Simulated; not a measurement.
## Geometry relaxation of ZrB3

ZrB3 (I4/mmm, 4 atoms in the cell), computed with DFT PBEsol, scalar-relativistic, plane waves, PAW, no spin polarisation.

The structure was made by swapping elements on the sites of another compound; it need not be a known phase. It belongs to a series of runs on one base structure; here: Ga -> B on all its sites, cell and atoms relaxed. Figures and captions count atoms from 1; the log counts them from 0 in places.

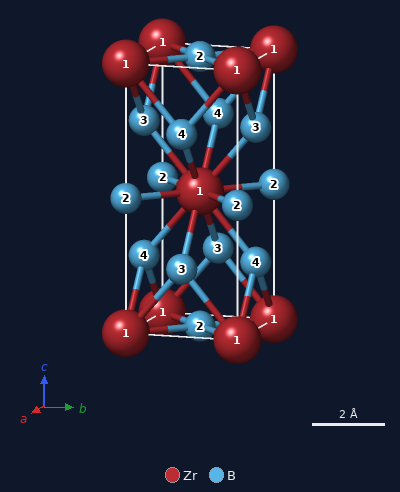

**Figure 1.** The input geometry (ball-and-stick view of the cell 2 times as large as that of the calculation, set on its symmetry axes, seen slightly off an axis; atoms are numbered from 1 in the order of the input). An atom can appear more than once, as a periodic image.

## Input file
```yaml
crystal:
  lattice:
    - [-1.6508998582, 1.6508998582, 3.8636005283]
    - [1.6508998582, -1.6508998582, 3.8636005283]
    - [1.6508998582, 1.6508998582, -3.8636005283]
  atoms:
    - { symbol: Zr, position: [0.0, 0.0, 0.0] }
    - { symbol: B, position: [0.5, 0.5, 0.0] }
    - { symbol: B, position: [0.75, 0.25, 0.5] }
    - { symbol: B, position: [0.25, 0.75, 0.5] }
basis:
  ecutwfc: 420
kpoints:
  mp_grid: { grid: [18, 18, 18] }
hamiltonian:
  xc: pbesol
scf:
  occupations: { method: gaussian, width: 0.1 }
output:
  forces: true
  stress: true
  eigenvalues: true
relax:
  adjacent_minimum: "off"
  f_tol: 0.01
  max_steps: 60
  cell: { stress_tol: 0.1 }
```

Run as:
```bash
dft run input.yaml --threads 1 --pin off --max-ram 2560MiB --backend cpu --events-out ev --progress --plain --runs-dir out
```

## Log
```
Engine: dft, aarch64-unknown-linux-gnu
Pseudopotentials: kind: paw
Pseudopotential: Zr, paw, valence charge 12, recommended cutoff 420 eV (normal), Zr.paw
Pseudopotential: B, paw, valence charge 3, recommended cutoff 420 eV (normal), B.paw
Functional definition: PBEsol
  exchange = pbesol_x
  correlation = pbesol_c
Crystal: 4 atoms, lattice volume = 42.121 Å³
Basis set: ecut = 420 eV, 833 PW (Γ), exchange–correlation on 64×64×64 points (8 copies of the dense FFT grid, shifted against one another)
Bands: 15, of which v1, the nominal top of the filled ones, is band 11 counted from 1 (10 counted from 0)
Symmetry: 16 space group operations
Space group: I4/mmm (ITA 139), of the structure as read, at distance tolerance 3.5e-5 Å
k-points: 480 of 5832
Non-local potential: Zr, projectors of the file, l = 0: 3, l = 1: 2, l = 2: 2, l = 3: 2
Non-local potential: B, projectors of the file, l = 0: 2, l = 1: 2, l = 2: 1
PAW form: soft (Blöchl's): semilocal exchange-correlation on the pseudo side does not see the compensation charge
PAW frozen core: Zr, regenerated for the run's functional, and the local potential with it (the file was generated under x = pbe(κ = 0.804, μ = 0.2195149727645171), c = pbe(β = 0.06672455060314922))
PAW frozen core: B, regenerated for the run's functional, and the local potential with it (the file was generated under x = pbe(κ = 0.804, μ = 0.2195149727645171), c = pbe(β = 0.06672455060314922))
PAW one-centre angular grid: Zr, 590 points (default); XC on 64 Gauss nodes
PAW one-centre angular grid: B, 110 points (default); XC on 64 Gauss nodes
Initial density: superposition of atomic densities (neutral atoms: chi_scale 0, normalization atom), corrected by the library's trained network
Initial wavefunctions: pseudopotential atomic-orbital guess
Functional: x = pbesol(κ = 0.804, μ = 0.12345679012345678), c = pbesol(β = 0.046)
SCF iter   1: F=—  HF=-4584.545780 eV  |F-HF|=—  |Δ(HF+E_count)|=         —  Δρ=5.43e-3  dr2=1.23e-2  ethr=1.77e-3  ⟨swp⟩=5.0  Hψ=33202  notcnv=0
preconditioner: auto → Kerker (q_TF=auto, 2.429 Å⁻¹)  [metal: Δε(μ)=0.026 eV  Ē_g=7.503 eV  σ=0.100 eV  W_gap=0.14  n_scr=10 (ndim 8)  ℏωp=20.6 eV  f_vac=0.000  D(μ)=0.91/eV (n_scr^D=2)]
SCF iter   2: F=—  HF=-4584.543512 eV  |F-HF|=—  |Δ(HF+E_count)|=   2.27e-3  Δρ=3.01e-3  dr2=3.34e-3  ethr=5.84e-5  ⟨swp⟩=1.0  Hψ=11040  notcnv=0
SCF iter   3: F=—  HF=-4584.542828 eV  |F-HF|=—  |Δ(HF+E_count)|=   6.84e-4  Δρ=4.07e-4  dr2=4.93e-5  ethr=1.59e-5  ⟨swp⟩=2.2  Hψ=9710  notcnv=0
SCF iter   4: F=—  HF=-4584.542823 eV  |F-HF|=—  |Δ(HF+E_count)|=   4.62e-6  Δρ=9.34e-5  dr2=3.16e-6  ethr=2.35e-7  ⟨swp⟩=2.0  Hψ=11740  notcnv=0
SCF iter   5: F=—  HF=-4584.542823 eV  |F-HF|=—  |Δ(HF+E_count)|=   7.81e-7  Δρ=2.35e-5  dr2=1.15e-7  ethr=1.51e-8  ⟨swp⟩=2.9  Hψ=11847  notcnv=0
SCF iter   6: F=-4584.542823 eV  HF=-4584.542823 eV  |F-HF|=3.14e-10  |Δ(HF+E_count)|=   6.91e-9  Δρ=2.51e-6  dr2=1.85e-9  ethr=4.76e-10  ⟨swp⟩=5.1  Hψ=23613  notcnv=0
SCF 1 converged in 6 iterations: F = -4584.542823 eV  dr2 = 1.85e-9
  greatest PAW one-centre occupation: 0.996 electrons in one spin orbital (limit 2), on the Zr atom at site 0 (counted from 0), in its partial waves of l = 0
relax step   1: F+E_penalty+E_count = -4584.54282251 eV  Δ(F+E_penalty+E_count) = +0.000e0 eV  max|allowed force component| = 5.551e-17 eV/Å  Δτ_max = 0.0000 Å  P = -6.943 GPa  Ω = 42.121 Å³  (6 SCF iters, dr2 threshold 1.00e-7 eV, accepted)
Crystal: 4 atoms, lattice volume = 39.990 Å³
Basis set: ecut = 420 eV, 777 PW (Γ), exchange–correlation on 64×64×64 points (8 copies of the dense FFT grid, shifted against one another)
Initial density: handed on by an earlier stage of this run
Initial wavefunctions: those handed on with the density
iter 1 solved again at ethr=9.70e-5 eV; its pass at ethr=3.10e-3 eV (dr2=2.04e-2 eV) is discarded
SCF iter   1: F=—  HF=-4584.578727 eV  |F-HF|=—  |Δ(HF+E_count)|=         —  Δρ=4.67e-3  dr2=2.11e-2  ethr=9.70e-5  ⟨swp⟩=1.0  Hψ=47813  notcnv=0
preconditioner: auto → Kerker (q_TF=auto, 2.451 Å⁻¹)  [metal: Δε(μ)=0.008 eV  Ē_g=14.437 eV  σ=0.100 eV  W_gap=0.05  n_scr=10 (ndim 8)  ℏωp=25.6 eV  f_vac=0.000  D(μ)=0.89/eV (n_scr^D=2)]
SCF iter   2: F=—  HF=-4584.574614 eV  |F-HF|=—  |Δ(HF+E_count)|=   4.11e-3  Δρ=2.19e-3  dr2=4.19e-3  ethr=9.70e-5  ⟨swp⟩=1.0  Hψ=7275  notcnv=0
SCF iter   3: F=—  HF=-4584.573463 eV  |F-HF|=—  |Δ(HF+E_count)|=   1.15e-3  Δρ=6.32e-4  dr2=2.12e-4  ethr=1.99e-5  ⟨swp⟩=2.2  Hψ=9854  notcnv=0
SCF iter   4: F=—  HF=-4584.573389 eV  |F-HF|=—  |Δ(HF+E_count)|=   7.41e-5  Δρ=8.33e-5  dr2=2.23e-6  ethr=1.01e-6  ⟨swp⟩=2.2  Hψ=10066  notcnv=0
SCF iter   5: F=-4584.573389 eV  HF=-4584.573389 eV  |F-HF|=1.71e-8  |Δ(HF+E_count)|=   1.11e-7  Δρ=1.49e-5  dr2=6.61e-8  ethr=1.90e-9  ⟨swp⟩=5.1  Hψ=33843  notcnv=0
SCF 2 converged in 5 iterations: F = -4584.573389 eV  dr2 = 6.61e-8
  greatest PAW one-centre occupation: 0.997 electrons in one spin orbital (limit 2), on the Zr atom at site 0 (counted from 0), in its partial waves of l = 0
relax step   2: F+E_penalty+E_count = -4584.57338887 eV  Δ(F+E_penalty+E_count) = -3.057e-2 eV  max|allowed force component| = 5.551e-17 eV/Å  Δτ_max = 0.0000 Å  P = +3.615 GPa  Ω = 39.990 Å³  energy of the carried Pulay correction = +1.854e-3 eV  (5 SCF iters, dr2 threshold 4.00e-7 eV, accepted)
Crystal: 4 atoms, lattice volume = 40.710 Å³
Basis set: ecut = 420 eV, 825 PW (Γ), exchange–correlation on 64×64×64 points (8 copies of the dense FFT grid, shifted against one another)
iter 1 solved again at ethr=6.83e-6 eV; its pass at ethr=3.10e-3 eV (dr2=1.43e-3 eV) is discarded
SCF iter   1: F=—  HF=-4584.580784 eV  |F-HF|=—  |Δ(HF+E_count)|=         —  Δρ=1.25e-3  dr2=1.44e-3  ethr=6.83e-6  ⟨swp⟩=2.1  Hψ=46632  notcnv=0
preconditioner: auto → Kerker (q_TF=auto, 2.443 Å⁻¹)  [metal: Δε(μ)=0.001 eV  Ē_g=7.698 eV  σ=0.100 eV  W_gap=0.01  n_scr=10 (ndim 8)  ℏωp=21.0 eV  f_vac=0.000  D(μ)=0.88/eV (n_scr^D=2)]
SCF iter   2: F=—  HF=-4584.580510 eV  |F-HF|=—  |Δ(HF+E_count)|=   2.74e-4  Δρ=6.43e-4  dr2=3.23e-4  ethr=6.83e-6  ⟨swp⟩=1.0  Hψ=7217  notcnv=0
SCF iter   3: F=—  HF=-4584.580418 eV  |F-HF|=—  |Δ(HF+E_count)|=   9.25e-5  Δρ=1.77e-4  dr2=1.79e-5  ethr=1.54e-6  ⟨swp⟩=2.1  Hψ=9961  notcnv=0
SCF iter   4: F=-4584.580412 eV  HF=-4584.580412 eV  |F-HF|=7.07e-8  |Δ(HF+E_count)|=   5.93e-6  Δρ=2.71e-5  dr2=2.44e-7  ethr=1.90e-9  ⟨swp⟩=3.3  Hψ=30086  notcnv=0
SCF 3 converged in 4 iterations: F = -4584.580412 eV  dr2 = 2.44e-7
relax step   3: F+E_penalty+E_count = -4584.58041177 eV  Δ(F+E_penalty+E_count) = -7.023e-3 eV  max|allowed force component| = 4.510e-17 eV/Å  Δτ_max = 0.0000 Å  P = -0.194 GPa  Ω = 40.710 Å³  energy of the carried Pulay correction = +1.223e-3 eV  (4 SCF iters, dr2 threshold 4.00e-7 eV, accepted)
Crystal: 4 atoms, lattice volume = 40.673 Å³
iter 1 solved again at ethr=3.70e-8 eV; its pass at ethr=3.10e-3 eV (dr2=7.78e-6 eV) is discarded
SCF iter   1: F=—  HF=-4584.580469 eV  |F-HF|=—  |Δ(HF+E_count)|=         —  Δρ=9.57e-5  dr2=7.93e-6  ethr=3.70e-8  ⟨swp⟩=2.1  Hψ=45535  notcnv=0
preconditioner: auto → Kerker (q_TF=auto, 2.444 Å⁻¹)  [metal: Δε(μ)=0.002 eV  Ē_g=7.700 eV  σ=0.100 eV  W_gap=0.01  n_scr=10 (ndim 8)  ℏωp=21.0 eV  f_vac=0.000  D(μ)=0.88/eV (n_scr^D=2)]
SCF iter   2: F=—  HF=-4584.580469 eV  |F-HF|=—  |Δ(HF+E_count)|=   4.24e-7  Δρ=4.14e-5  dr2=1.25e-6  ethr=3.70e-8  ⟨swp⟩=1.2  Hψ=7753  notcnv=0
SCF iter   3: F=-4584.580468 eV  HF=-4584.580468 eV  |F-HF|=3.25e-8  |Δ(HF+E_count)|=   3.33e-7  Δρ=1.05e-5  dr2=5.34e-8  ethr=6.12e-10  ⟨swp⟩=3.0  Hψ=26431  notcnv=0
SCF 4 converged in 3 iterations: F = -4584.580468 eV  dr2 = 5.34e-8
relax step   4: F+E_penalty+E_count = -4584.58046833 eV  Δ(F+E_penalty+E_count) = -5.655e-5 eV  max|allowed force component| = 7.286e-17 eV/Å  Δτ_max = 0.0000 Å  P = -0.005 GPa  Ω = 40.673 Å³  energy of the carried Pulay correction = +1.255e-3 eV  (3 SCF iters, dr2 threshold 1.28e-7 eV, accepted)
Basis set: ecut = 420 eV, 825 PW (Γ), exchange–correlation on 60×60×60 points (8 copies of the dense FFT grid, shifted against one another)
Initial wavefunctions: pseudopotential atomic-orbital guess (no wavefunctions were taken with the density)
iter 1 solved again at ethr=3.71e-8 eV; its pass at ethr=3.10e-3 eV (dr2=7.78e-6 eV) is discarded
SCF iter   1: F=—  HF=-4584.579374 eV  |F-HF|=—  |Δ(HF+E_count)|=         —  Δρ=6.11e-5  dr2=2.15e-7  ethr=3.71e-8  ⟨swp⟩=3.0  Hψ=55415  notcnv=0
SCF iter   2: F=—  HF=-4584.579377 eV  |F-HF|=—  |Δ(HF+E_count)|=   2.64e-6  Δρ=3.28e-5  dr2=6.11e-8  ethr=1.02e-9  ⟨swp⟩=1.1  Hψ=7492  notcnv=0
SCF iter   3: F=—  HF=-4584.579377 eV  |F-HF|=—  |Δ(HF+E_count)|=   1.29e-7  Δρ=1.90e-6  dr2=1.18e-9  ethr=2.91e-10  ⟨swp⟩=2.0  Hψ=10314  notcnv=0
SCF iter   4: F=-4584.579377 eV  HF=-4584.579377 eV  |F-HF|=2.73e-11  |Δ(HF+E_count)|=  2.51e-10  Δρ=5.53e-7  dr2=9.23e-11  ethr=1.00e-12  ⟨swp⟩=4.4  Hψ=26207  notcnv=0
SCF 5 converged in 4 iterations: F = -4584.579377 eV  dr2 = 9.23e-11
relax step   5: F+E_penalty+E_count = -4584.57937697 eV  Δ(F+E_penalty+E_count) = +1.091e-3 eV  max|allowed force component| = 5.551e-17 eV/Å  Δτ_max = 0.0000 Å  P = -0.037 GPa  Ω = 40.673 Å³  stress off target by 4.22e-2 GPa  SCF on the basis re-selected at this cell (its energy is not comparable with the rows above)  (4 SCF iters)
```

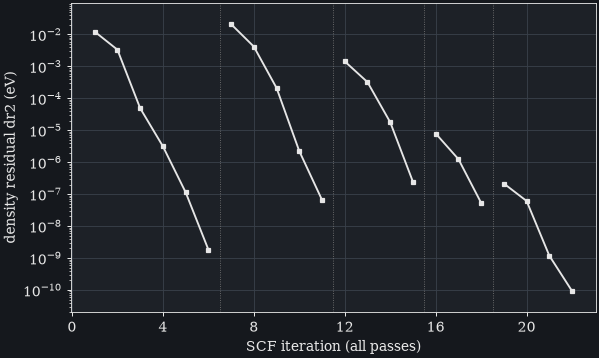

**Figure 2.** Convergence of the self-consistent field: density residual dr2 against the SCF iteration. The dotted lines part the SCF passes of the relaxation: geometry steps, rejected trials and re-solves on a re-selected basis. The 5 passes take 3 to 6 iterations each, 22 in all.

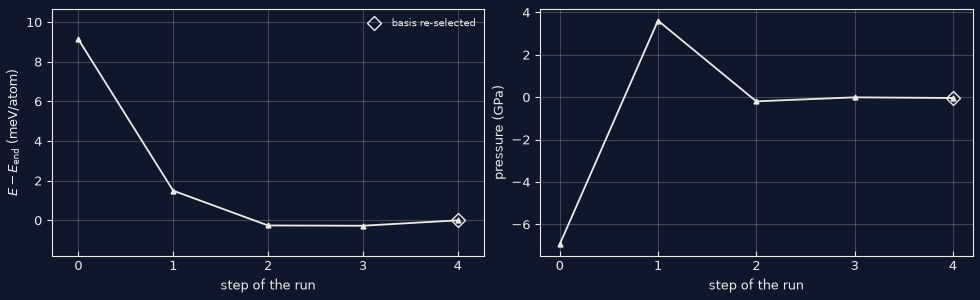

**Figure 3.** Progress of the relaxation, step by step (the first geometry is step 0 here and step 1 in the log).

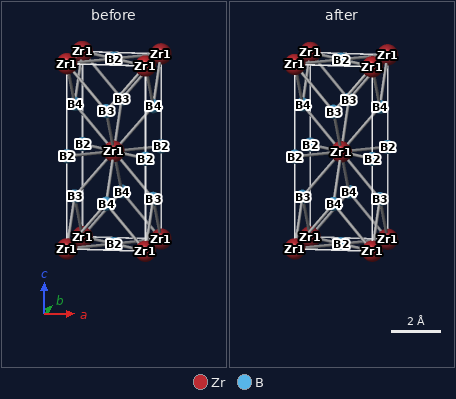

**Figure 4.** Before (left) and after (right) the relaxation, at one scale (ball-and-stick view of the cell 2 times as large as that of the calculation, set on its symmetry axes, seen slightly off an axis). After 3 geometry steps the energy has fallen by 9.4 meV per atom. All forces vanish by symmetry, so only the cell relaxes. Pressure: −6.94 GPa at the start and −0.04 GPa at the end. No atom moves by more than 0.005 Å relative to the cell. The volume changes by −3.4 %, with a = b 3.302 → 3.252 Å (−1.5 %), c 7.727 → 7.694 Å (−0.4 %). Distances before and after: Zr1–B2 2.335 → 2.299 Å, Zr1–B3 2.541 → 2.519 Å. The space group stays I4/mmm (No. 139). A last SCF at the same geometry on a re-selected plane-wave basis shifts the energy by +0.3 meV per atom. (Atoms are counted from 1 in the order of the input.)

```
basis re-selected at this cell: Δ(F+E_penalty+E_count) = +1.091e-3 eV, ΔP = -0.031 GPa vs the last step (what re-selecting the basis moved, of the pressure what is left beyond the Pulay correction that the steps carried, after the strain that the cell walked since its last selection, with what the two solves' SCF thresholds leave and, on support functions, any second-order correction that the steps lacked; it is no measure of the basis error at this ecutwfc). The dense FFT grid was sized anew with the basis: this SCF ran on 30×30×30 points, the steps before it on 32×32×32, so part of this shift can come from that change (see relax.cell in the input reference). This SCF's stress stands 4.22e-2 GPa from its target on what of the cell is left free (relax.cell.stress_tol is 1.00e-1 GPa) and its largest allowed force component is 5.55e-17 eV/Å (relax.f_tol is 1.00e-2 eV/Å): within both
SCF converged after 4 iterations
Free energy (F): -4584.579377 eV
Harris-Foulkes:  -4584.579377 eV  (|F-HF|=2.73e-11)
Internal energy: -4584.574978 eV  (E = F + TS)
E sigma→0 (E₀):  -4584.577177 eV
Entropy (-TS):   -0.004399 eV (-1.100 meV/atom)
Fermi energy:    12.595709 eV
--- Per-component energies (eV) ---
  E_band       = -31.932419
  E_kinetic    = 470.287764
  E_local      = -672.968747  (includes V_loc(G=0)·N_el)
  E_nonlocal   = 117.761276
  E_hartree    = 223.036394
  E_xc         = -255.686939
  E_vxc        = -303.876223  (∫ρ·V_xc dr)
  E_paw        = -3126.035260  (= ΣΔE_a)
  E_vpaw       = -89.209186  (= ΣTr[D̂ρ^β])
  E_aug_tail   = 0.000016  (compensation charges beyond the density's cutoff)
  E_ewald      = -1341.179334
  E_core_change = 0.209853  (= ΣΔE_core)
  E_smearing   = -0.004399  (= −TS)
  E_closure    = 0.000000  (closes the sum)
  Σ components = -4584.579377   (vs F -4584.579377, Δ=0.00e0)
--- Forces (eV/Å), atoms counted from 1 ---
  atom   1  Zr     0.00000000    -0.00000000    -0.00000000
  atom   2  B     -0.00000000     0.00000000     0.00000000
  atom   3  B      0.00000000    -0.00000000     0.00000000
  atom   4  B     -0.00000000    -0.00000000    -0.00000000
  max |Σ_I F_I| component: 9.71e-17 eV/Å
--- Stress (GPa, compression-positive) ---
       -0.042200       0.000000       0.000000
        0.000000      -0.042200      -0.000000
        0.000000      -0.000000      -0.025451
  P = ⅓ Tr σ = -0.0366 GPa (-0.366 kbar)
--- Band table (eV; the first three rows and the last of 480) ---
  k-point 0: bands = ["-34.1897", "-12.5001", "-12.2702", "-12.2702", "1.1318", "7.9582", "9.5120", "10.5107", "10.6389", "10.6389", "14.0457", "14.8147", "14.8147", "16.6295", "18.6801"]
  k-point 1: bands = ["-34.1867", "-12.4960", "-12.2898", "-12.2871", "1.2289", "8.0461", "9.2413", "10.3498", "10.4907", "10.9201", "13.9072", "14.4429", "15.0030", "17.4483", "18.4770"]
  k-point 2: bands = ["-34.1778", "-12.4843", "-12.3454", "-12.3355", "1.5129", "8.3000", "8.7881", "9.7261", "10.4545", "11.3765", "12.5096", "15.3862", "15.5290", "18.1303", "18.5553"]
  k-point 479: bands = ["-34.1867", "-12.6152", "-12.2830", "-12.2830", "3.3150", "3.9558", "10.0031", "11.5337", "11.5337", "12.8129", "15.6598", "15.6598", "16.6305", "16.6356", "16.6356"]
--- Relaxed structure (4 steps of the walk, 4 accepted, 1 SCFs on fresh bases) ---
  F+E_penalty+E_count = -4584.57937697 eV   max|allowed force component| = 5.551e-17 eV/Å   (the final SCF, on the basis selected at the relaxed cell)
  cell:  # Å, volume = 40.6731 Å³
    - [-1.6257779300789872, 1.6257779300789872, 3.847022949233532]
    - [1.6257779300789872, -1.6257779300789872, 3.847022949233532]
    - [1.6257779300789872, 1.6257779300789872, -3.847022949233532]
  atoms:
    - { symbol: Zr, position: [-1.1205997937104857e-34, -1.7289603604365688e-34, -2.8686365299930296e-34] }
    - { symbol: B, position: [0.5000000000000001, 0.5000000000000001, 1.1898050960869087e-34] }
    - { symbol: B, position: [0.7500000000000002, 0.25, 0.5000000000000001] }
    - { symbol: B, position: [0.25, 0.7500000000000002, 0.5000000000000001] }
```

## Trajectory as extended XYZ (Å, eV, eV/Å), 5 frames, from step=1 to step=5
```
4
Lattice="-1.6509 1.6509 3.8636 1.6509 -1.6509 3.8636 1.6509 1.6509 -3.8636" Properties=species:S:1:pos:R:3:forces:R:3 step=1 energy=-4584.54282 pressure_GPa=-6.94
Zr    0.0000    0.0000    0.0000    0.0000   0.0000   0.0000
B     0.0000    0.0000    3.8636    0.0000   0.0000   0.0000
B     0.0000    1.6509    1.9318    0.0000   0.0000   0.0000
B     1.6509    0.0000    1.9318    0.0000   0.0000   0.0000
4
Lattice="-1.6160 1.6160 3.8282 1.6160 -1.6160 3.8282 1.6160 1.6160 -3.8282" Properties=species:S:1:pos:R:3:forces:R:3 step=2 energy=-4584.57339 pressure_GPa=3.61
Zr    0.0000    0.0000    0.0000    0.0000   0.0000   0.0000
B     0.0000    0.0000    3.8282    0.0000   0.0000   0.0000
B     0.0000    1.6160    1.9141    0.0000   0.0000   0.0000
B     1.6160    0.0000    1.9141    0.0000   0.0000   0.0000
4
Lattice="-1.6264 1.6264 3.8476 1.6264 -1.6264 3.8476 1.6264 1.6264 -3.8476" Properties=species:S:1:pos:R:3:forces:R:3 step=3 energy=-4584.58041 pressure_GPa=-0.19
Zr    0.0000    0.0000    0.0000    0.0000   0.0000   0.0000
B     0.0000    0.0000    3.8476    0.0000   0.0000   0.0000
B     0.0000    1.6264    1.9238    0.0000   0.0000   0.0000
B     1.6264    0.0000    1.9238    0.0000   0.0000   0.0000
4
Lattice="-1.6258 1.6258 3.8470 1.6258 -1.6258 3.8470 1.6258 1.6258 -3.8470" Properties=species:S:1:pos:R:3:forces:R:3 step=4 energy=-4584.58047 pressure_GPa=-0.01
Zr    0.0000    0.0000    0.0000    0.0000   0.0000   0.0000
B     0.0000    0.0000    3.8470    0.0000   0.0000   0.0000
B     0.0000    1.6258    1.9235    0.0000   0.0000   0.0000
B     1.6258    0.0000    1.9235    0.0000   0.0000   0.0000
4
Lattice="-1.6258 1.6258 3.8470 1.6258 -1.6258 3.8470 1.6258 1.6258 -3.8470" Properties=species:S:1:pos:R:3:forces:R:3 step=5 energy=-4584.57938 pressure_GPa=-0.04
Zr    0.0000    0.0000    0.0000    0.0000   0.0000   0.0000
B     0.0000    0.0000    3.8470    0.0000   0.0000   0.0000
B     0.0000    1.6258    1.9235    0.0000   0.0000   0.0000
B     1.6258    0.0000    1.9235    0.0000   0.0000   0.0000
```

## Summary

- outcome: converged
- space group (tolerance 0.01 Å): I4/mmm (139)
- electrons treated: 21
- free energy: −4584.5794 eV
- Fermi energy: 12.596 eV
- gap on the k-point mesh: none (metallic)
- pressure: −0.04 GPa
- final volume: 40.67 Å³
- largest force (length of the vector) at the end: under 0.001 eV/Å
- final cell: a = 4.482 Å, b = 4.482 Å, c = 4.482 Å, α = 137.46°, β = 137.46°, γ = 61.73°
- hardware: 1 thread of Arm Neoverse V1, 24 GiB of memory available, shared host
- wall time: 1.7 min
- peak memory: 0.58 GiB
